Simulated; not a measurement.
**TiN₂ (quintet): B2PLYP, RPA-PBE over vertical spin and charge gaps, def2-SVP**

Aim: run TiN₂ (quintet) with these functionals over vertical spin and charge gaps, and hold them against the top wave-function level at the same points.

Program: an electronic-structure code, Gaussian basis. Level of theory: def2-SVP, all electrons in the functionals, frozen cores in the correlation of double hybrids and RPA. These are calculated values, not measurements.

Plan: B2PLYP, RPA-PBE, at charge 0, quintet; charge 0, triplet; charge 0, septet; charge 1, quartet; charge 1, sextet.

15 further runs of the same task are left out: 10 for a known fault of the program, 5 set aside as unsound or not needed.

**1. What is computed**

The geometry is a PBE0/def2-TZVP stationary point (not a proven minimum).

3 atoms, charge 0, spin multiplicity 5.

Atoms are counted from 1 here; the program's logs count them from 0.

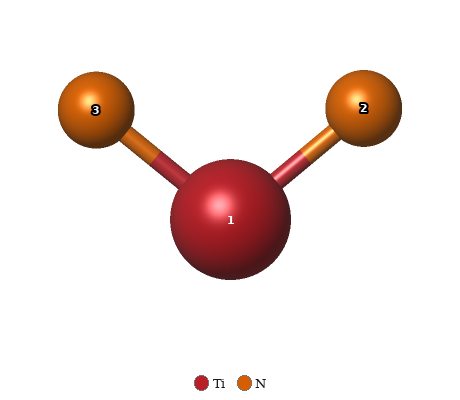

The geometry (titanium red, nitrogen orange); atoms are numbered from 1 in the order of the file.

No dispersion term is added.

The geometry shown and the zero of energy belong to the point charge 0, quintet. The yardstick, UCCSD(T), and other wave-function levels (R restricted, U unrestricted, valence and pair active spaces) come from earlier runs.

**2. B2PLYP, charge 0, quintet**

Input file in.yaml:

```yaml
crystal:
  periodic: [false, false, false]
  atoms:
    - {symbol: Ti, position_ang: [0.000000, -0.428984, 0.000000]}
    - {symbol: N, position_ang: [0.000000, 0.733013, -1.408582]}
    - {symbol: N, position_ang: [0.000000, 0.733013, 1.408582]}
basis:
  gaussian: {orbitals: def2-SVP}
magnetization: {spin_polarized: true, initial_magnetization: 4}
hamiltonian: {xc: {name: B2PLYP}}
correlation: {electrons: outside_noble_gas}
```

The run is started by

```bash
$ dft run in.yaml --threads 1 --pin off --events-out ev --progress --plain --max-ram 4096MiB --backend cpu
```

The program printed:

```text
Functional definition: B2PLYP
  name "B2PLYP"
  cite "Grimme, J. Chem. Phys. 124, 034108 (2006) doi:10.1063/1.2148954"
  cite "Becke, Phys. Rev. A 38, 3098 (1988) doi:10.1103/PhysRevA.38.3098"
  cite "Lee, Yang & Parr, Phys. Rev. B 37, 785 (1988) doi:10.1103/PhysRevB.37.785"
  parameter a = 0.53
  parameter c = 0.27
  exchange = (1 - a)*b88_x + a*exact_x
  correlation = (1 - c)*lyp_c + c*(mp2_os + mp2_ss)
634 factors; integrals over basis functions are off by at most 8.6e-4 eV
mean field evaluation 1: about -26061.7362 eV, gradient 3.5e1 eV
mean field evaluation 2: about -26061.8390 eV, gradient 3.5e1 eV
mean field evaluation 4: about -26067.6463 eV, gradient 1.7e1 eV
mean field evaluation 8: about -26069.1222 eV, gradient 7.2e-1 eV
mean field evaluation 16: about -26069.1726 eV, gradient 3.3e-2 eV
mean field evaluation 32: about -26069.1728 eV, gradient 1.6e-4 eV
mean field evaluation 64: about -26069.1101 eV, gradient 2.5e-1 eV
mean field evaluation 96: about -26069.1724 eV, gradient 1.2e-1 eV
mean field evaluation 128: about -26032.4129 eV, gradient 4.2e1 eV
mean field -26069.17279810 eV, -958.0244300103 hartree, gradient 5.6e-6 eV, S^2 6.276133; 8 other end points of the search recorded, 0 dependent functions left out
11 core orbitals not correlated: weight in the atoms' cores, before any rotation towards them, 0.994 or more for the frozen orbitals, at most 0.005 for the correlated occupied ones
reference -26069.17295690 eV, -958.0244358461 hartree; 9, 5 occupied and 39, 43 virtual orbitals, 634 factors
second order -12.58946338 eV of doubles, -0.00000000 eV of singles
Total energy: -26072.57211201 eV, -958.1493524924 hartree
```

It took 13 s on 1 thread of AMD EPYC 7R13, shared host.

From the report: ⟨S²⟩ of the determinant 6.276 (pure quintet: 6.00).

**3. B2PLYP, charge 0, triplet**

Changes to in.yaml since step 2:

```diff
@@ -8,3 +8,3 @@
   gaussian: {orbitals: def2-SVP}
-magnetization: {spin_polarized: true, initial_magnetization: 4}
+magnetization: {spin_polarized: true, initial_magnetization: 2}
 hamiltonian: {xc: {name: B2PLYP}}
```

Same command.

The program printed:

```text
Functional definition: B2PLYP
  name "B2PLYP"
  cite "Grimme, J. Chem. Phys. 124, 034108 (2006) doi:10.1063/1.2148954"
  cite "Becke, Phys. Rev. A 38, 3098 (1988) doi:10.1103/PhysRevA.38.3098"
  cite "Lee, Yang & Parr, Phys. Rev. B 37, 785 (1988) doi:10.1103/PhysRevB.37.785"
  parameter a = 0.53
  parameter c = 0.27
  exchange = (1 - a)*b88_x + a*exact_x
  correlation = (1 - c)*lyp_c + c*(mp2_os + mp2_ss)
634 factors; integrals over basis functions are off by at most 8.6e-4 eV
mean field evaluation 1: about -26052.2211 eV, gradient 5.3e1 eV
mean field evaluation 2: about -26052.3085 eV, gradient 5.3e1 eV
mean field evaluation 4: about -26053.2947 eV, gradient 6.2e1 eV
mean field evaluation 8: about -26069.4238 eV, gradient 1.7e0 eV
mean field evaluation 16: about -26069.6151 eV, gradient 9.1e-2 eV
mean field evaluation 32: about -26069.6162 eV, gradient 6.6e-4 eV
mean field evaluation 64: about -26030.5631 eV, gradient 1.0e2 eV
mean field evaluation 96: about -26068.9239 eV, gradient 1.2e-1 eV
mean field evaluation 128: about -26068.4641 eV, gradient 2.1e0 eV
mean field evaluation 160: about -26069.0094 eV, gradient 3.3e-1 eV
mean field evaluation 192: about -26068.9315 eV, gradient 1.3e0 eV
mean field evaluation 224: about -26069.3606 eV, gradient 3.2e-2 eV
mean field evaluation 256: about -26069.3963 eV, gradient 4.9e-1 eV
mean field evaluation 288: about -26069.0098 eV, gradient 7.7e-2 eV
mean field evaluation 320: about -26069.0152 eV, gradient 1.4e-4 eV
mean field evaluation 352: about -26068.0734 eV, gradient 1.8e-6 eV
mean field evaluation 384: about -26068.5480 eV, gradient 5.9e-2 eV
mean field evaluation 416: about -26069.6883 eV, gradient 5.2e-2 eV
mean field evaluation 448: about -26069.4839 eV, gradient 3.9e-2 eV
mean field evaluation 480: about -26069.6766 eV, gradient 2.2e-1 eV
mean field evaluation 512: about -26069.6738 eV, gradient 8.5e-1 eV
mean field evaluation 544: about -26066.3817 eV, gradient 4.9e0 eV
mean field evaluation 576: about -26068.5982 eV, gradient 5.6e0 eV
mean field evaluation 608: about -26042.2760 eV, gradient 3.8e1 eV
mean field -26069.68896365 eV, -958.0433987443 hartree, gradient 6.1e-7 eV, S^2 3.035333; 22 other end points of the search recorded, 0 dependent functions left out
11 core orbitals not correlated: weight in the atoms' cores, before any rotation towards them, 0.992 or more for the frozen orbitals, at most 0.006 for the correlated occupied ones
reference -26069.68912380 eV, -958.0434046298 hartree; 8, 6 occupied and 40, 42 virtual orbitals, 634 factors
second order -13.05227767 eV of doubles, -0.00000000 eV of singles
Total energy: -26073.21323877 eV, -958.1729134663 hartree
```

Run time: 83 s. Hardware: 1 thread of AMD EPYC 7R13, shared host.

From the report: ⟨S²⟩ of the determinant 3.035 (pure triplet: 2.00). The determinant is far from a pure spin state, so its energy mixes those of several spin states (harmless only where they are near-degenerate, as at dissociation).

From charge 0, quintet: -0.641 eV.

**4. B2PLYP, charge 0, septet**

Changes to in.yaml since step 3:

```diff
@@ -8,3 +8,3 @@
   gaussian: {orbitals: def2-SVP}
-magnetization: {spin_polarized: true, initial_magnetization: 2}
+magnetization: {spin_polarized: true, initial_magnetization: 6}
 hamiltonian: {xc: {name: B2PLYP}}
```

Launched as before.

The program printed:

```text
Functional definition: B2PLYP
  name "B2PLYP"
  cite "Grimme, J. Chem. Phys. 124, 034108 (2006) doi:10.1063/1.2148954"
  cite "Becke, Phys. Rev. A 38, 3098 (1988) doi:10.1103/PhysRevA.38.3098"
  cite "Lee, Yang & Parr, Phys. Rev. B 37, 785 (1988) doi:10.1103/PhysRevB.37.785"
  parameter a = 0.53
  parameter c = 0.27
  exchange = (1 - a)*b88_x + a*exact_x
  correlation = (1 - c)*lyp_c + c*(mp2_os + mp2_ss)
634 factors; integrals over basis functions are off by at most 8.6e-4 eV
mean field evaluation 1: about -26065.5536 eV, gradient 1.6e1 eV
mean field evaluation 2: about -26065.6836 eV, gradient 1.6e1 eV
mean field evaluation 4: about -26067.0109 eV, gradient 4.0e0 eV
mean field evaluation 8: about -26067.1964 eV, gradient 8.5e-1 eV
mean field evaluation 16: about -26068.0032 eV, gradient 1.8e-2 eV
mean field evaluation 32: about -26065.5536 eV, gradient 1.6e1 eV
mean field evaluation 64: about -26068.0047 eV, gradient 1.5e-1 eV
mean field -26068.00539839 eV, -957.9815288621 hartree, gradient 2.1e-6 eV, S^2 12.013817; 8 other end points of the search recorded, 0 dependent functions left out
11 core orbitals not correlated: weight in the atoms' cores, before any rotation towards them, 0.993 or more for the frozen orbitals, at most 0.005 for the correlated occupied ones
reference -26068.00555186 eV, -957.9815345020 hartree; 10, 4 occupied and 38, 44 virtual orbitals, 634 factors
second order -9.20246154 eV of doubles, -0.00000000 eV of singles
Total energy: -26070.49021647 eV, -958.0728442424 hartree
```

It took 26 s on 1 thread of AMD EPYC 7R13, shared host.

From the report: ⟨S²⟩ of the determinant 12.014 (pure septet: 12.00).

From charge 0, quintet: +2.082 eV.

**5. B2PLYP, charge 1, quartet**

Changes to in.yaml since step 4:

```diff
@@ -8,3 +8,4 @@
   gaussian: {orbitals: def2-SVP}
-magnetization: {spin_polarized: true, initial_magnetization: 6}
+total_charge: 1
+magnetization: {spin_polarized: true, initial_magnetization: 3}
 hamiltonian: {xc: {name: B2PLYP}}
```

The command is unchanged.

The program printed:

```text
Functional definition: B2PLYP
  name "B2PLYP"
  cite "Grimme, J. Chem. Phys. 124, 034108 (2006) doi:10.1063/1.2148954"
  cite "Becke, Phys. Rev. A 38, 3098 (1988) doi:10.1103/PhysRevA.38.3098"
  cite "Lee, Yang & Parr, Phys. Rev. B 37, 785 (1988) doi:10.1103/PhysRevB.37.785"
  parameter a = 0.53
  parameter c = 0.27
  exchange = (1 - a)*b88_x + a*exact_x
  correlation = (1 - c)*lyp_c + c*(mp2_os + mp2_ss)
634 factors; integrals over basis functions are off by at most 8.6e-4 eV
mean field evaluation 1: about -26043.3098 eV, gradient 5.6e1 eV
mean field evaluation 2: about -26043.4591 eV, gradient 5.5e1 eV
mean field evaluation 4: about -26045.9079 eV, gradient 6.2e1 eV
mean field evaluation 8: about -26061.9531 eV, gradient 1.2e0 eV
mean field evaluation 16: about -26062.1796 eV, gradient 2.0e-1 eV
mean field evaluation 32: about -26062.1850 eV, gradient 9.6e-4 eV
mean field evaluation 64: about -26062.3761 eV, gradient 1.3e-2 eV
mean field evaluation 96: about -26062.3759 eV, gradient 1.0e-2 eV
mean field evaluation 128: about -26054.5991 eV, gradient 2.8e1 eV
mean field evaluation 160: about -26061.2428 eV, gradient 8.1e-1 eV
mean field evaluation 192: about -26062.3630 eV, gradient 1.2e-1 eV
mean field evaluation 224: about -26060.2868 eV, gradient 1.4e-2 eV
mean field evaluation 256: about -26062.2214 eV, gradient 8.7e-4 eV
mean field evaluation 288: about -26062.3619 eV, gradient 2.5e-6 eV
mean field evaluation 320: about -26060.4409 eV, gradient 1.9e0 eV
mean field evaluation 352: about -26062.3619 eV, gradient 3.3e-6 eV
mean field evaluation 384: about -26048.6821 eV, gradient 2.2e1 eV
mean field evaluation 416: about -26062.2740 eV, gradient 2.7e0 eV
mean field evaluation 448: about -26055.2508 eV, gradient 6.7e0 eV
mean field evaluation 480: about -26058.7933 eV, gradient 7.1e-1 eV
mean field -26062.37611543 eV, -957.7746565292 hartree, gradient 2.3e-8 eV, S^2 5.066806; 17 other end points of the search recorded, 0 dependent functions left out
11 core orbitals not correlated: weight in the atoms' cores, before any rotation towards them, 0.992 or more for the frozen orbitals, at most 0.006 for the correlated occupied ones
reference -26062.37624772 eV, -957.7746613907 hartree; 8, 5 occupied and 40, 43 virtual orbitals, 634 factors
second order -10.71521688 eV of doubles, -0.00000000 eV of singles
Total energy: -26065.26935628 eV, -957.8809811692 hartree
```

It took 82 s on 1 thread of AMD EPYC 7R13, shared host.

From the report: ⟨S²⟩ of the determinant 5.067 (pure quartet: 3.75). The determinant is far from a pure spin state, so its energy mixes those of several spin states (harmless only where they are near-degenerate, as at dissociation).

From charge 0, quintet: +7.303 eV.

**6. B2PLYP, charge 1, sextet**

Changes to in.yaml since step 5:

```diff
@@ -9,3 +9,3 @@
 total_charge: 1
-magnetization: {spin_polarized: true, initial_magnetization: 3}
+magnetization: {spin_polarized: true, initial_magnetization: 5}
 hamiltonian: {xc: {name: B2PLYP}}
```

Launched as before.

The program printed:

```text
Functional definition: B2PLYP
  name "B2PLYP"
  cite "Grimme, J. Chem. Phys. 124, 034108 (2006) doi:10.1063/1.2148954"
  cite "Becke, Phys. Rev. A 38, 3098 (1988) doi:10.1103/PhysRevA.38.3098"
  cite "Lee, Yang & Parr, Phys. Rev. B 37, 785 (1988) doi:10.1103/PhysRevB.37.785"
  parameter a = 0.53
  parameter c = 0.27
  exchange = (1 - a)*b88_x + a*exact_x
  correlation = (1 - c)*lyp_c + c*(mp2_os + mp2_ss)
634 factors; integrals over basis functions are off by at most 8.6e-4 eV
mean field evaluation 1: about -26053.5320 eV, gradient 3.6e1 eV
mean field evaluation 2: about -26053.6990 eV, gradient 3.5e1 eV
mean field evaluation 4: about -26060.5111 eV, gradient 7.4e0 eV
mean field evaluation 8: about -26061.0889 eV, gradient 7.0e-1 eV
mean field evaluation 16: about -26061.1785 eV, gradient 2.5e-1 eV
mean field evaluation 32: about -26061.2450 eV, gradient 2.7e-2 eV
mean field evaluation 64: about -26061.1923 eV, gradient 2.9e-1 eV
mean field evaluation 96: about -26061.2226 eV, gradient 4.7e-1 eV
mean field evaluation 128: about -26033.7822 eV, gradient 3.9e1 eV
mean field evaluation 160: about -26060.0687 eV, gradient 7.9e-1 eV
mean field -26061.24505926 eV, -957.7330909815 hartree, gradient 4.4e-6 eV, S^2 8.961238; 10 other end points of the search recorded, 0 dependent functions left out
11 core orbitals not correlated: weight in the atoms' cores, before any rotation towards them, 0.994 or more for the frozen orbitals, at most 0.004 for the correlated occupied ones
reference -26061.24524438 eV, -957.7330977843 hartree; 9, 4 occupied and 39, 44 virtual orbitals, 634 factors
second order -10.34179031 eV of doubles, -0.00000000 eV of singles
Total energy: -26064.03752776 eV, -957.8357123060 hartree
```

Run time: 30 s. Hardware: 1 thread of AMD EPYC 7R13, shared host.

From the report: ⟨S²⟩ of the determinant 8.961 (pure sextet: 8.75).

From charge 0, quintet: +8.535 eV.

(Part 1 of 2 ends here.)
